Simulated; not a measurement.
## Run report: SiNH₂Cl₃, single-point calculation

The run: single-point calculation of SiNH₂Cl₃. Method and program: RKS PBE0-D4/def2-TZVPP.

The geometry comes from this level: PBE0-D4/def2-TZVP.

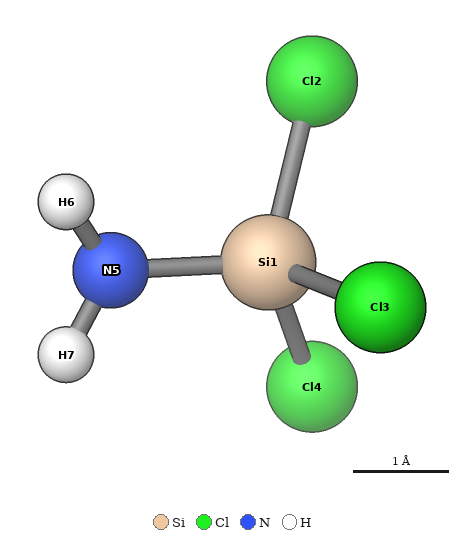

Figure 1. The structure (ball-and-stick view, seen at an oblique angle; atoms are numbered from 1 in the order of the input). Bond lengths as drawn: Cl–Si 2.03 to 2.04 Å, H–N 1.01 Å and N–Si 1.68 Å.

## Input
```yaml
crystal:
  periodic: [false, false, false]
  atoms:
    - {symbol: Si, position_ang: [-1.495547, 1.388375, -0.515477]}
    - {symbol: Cl, position_ang: [-2.316024, 3.018711, 0.376275]}
    - {symbol: Cl, position_ang: [-2.297715, 1.271301, -2.390425]}
    - {symbol: Cl, position_ang: [-2.013387, -0.319400, 0.454976]}
    - {symbol: N, position_ang: [0.179488, 1.541872, -0.455784]}
    - {symbol: H, position_ang: [0.624249, 2.420056, -0.666994]}
    - {symbol: H, position_ang: [0.776096, 0.749667, -0.629283]}
basis:
  gaussian: {orbitals: def2-TZVPP}
hamiltonian: {xc: pbe0, dispersion: d4}
output: {orbitals: {seedname: orbitals}}
```

Launch command:
```bash
dft run in.yaml --threads 4 --pin off --events-out ev --progress --plain --max-ram 66560MiB --backend cpu
```

## The program's output
```
Functional definition: PBE0
  name "PBE0"
  cite "Adamo & Barone, J. Chem. Phys. 110, 6158 (1999) doi:10.1063/1.478522"
  cite "Perdew, Burke & Ernzerhof, Phys. Rev. Lett. 77, 3865 (1996) doi:10.1103/PhysRevLett.77.3865"
  parent pbe
  parameter a = 0.25
  parameter kappa = 0.804
  parameter beta = 0.06672455060314922
  exchange = (1 - a)*pbe_x(kappa = kappa, mu = beta*pi^2/3) + a*exact_x
  correlation = pbe_c(beta = beta)
1539 factors; their error is unknown
mean field evaluation 1: about -46952.2643 eV, gradient 5.8e1 eV
mean field evaluation 2: about -46945.1803 eV, gradient 7.8e1 eV
mean field evaluation 4: about -46958.3055 eV, gradient 3.0e0 eV
mean field evaluation 8: about -46958.3231 eV, gradient 4.7e-2 eV
mean field evaluation 16: about -46958.4384 eV, gradient 2.3e-5 eV
mean field -46958.43840652 eV, -1725.6907818669 hartree, gradient 2.3e-5 eV, S^2 0.000000; 0 other end points of the search recorded, 0 dependent functions left out
reference -46958.43843601 eV, -1725.6907829507 hartree; 37, 37 occupied and 190, 190 virtual orbitals, 1539 factors
Total energy: -46958.67130053 eV, -1725.6993405639 hartree
```

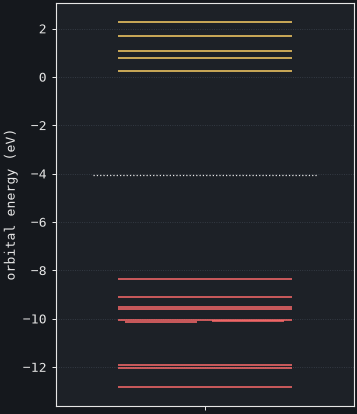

Figure 2. Orbital energies near the frontier; the dotted line parts filled from empty levels, and levels within 0.02 eV of each other stand side by side. Highest filled −8.35 eV, lowest empty 0.23 eV, 8.58 eV apart.

## Key numbers

| quantity | value |
| --- | --- |
| outcome | converged |
| total energy | −46958.6713 eV |
| mean-field energy | −46958.4384 eV |
| dispersion energy | −0.2329 eV |
| SCF solution under orbital rotations | stable |
| HOMO | −8.35 eV |
| LUMO | 0.23 eV |
| hardware | 4 CPU threads, shared host |
| wall time | 2.6 s (CPU time 9.5 s) |
| peak memory | 0.96 GiB |

Hardware: 4 threads of AMD EPYC 7R13. The machine was shared, and the program was a development build.
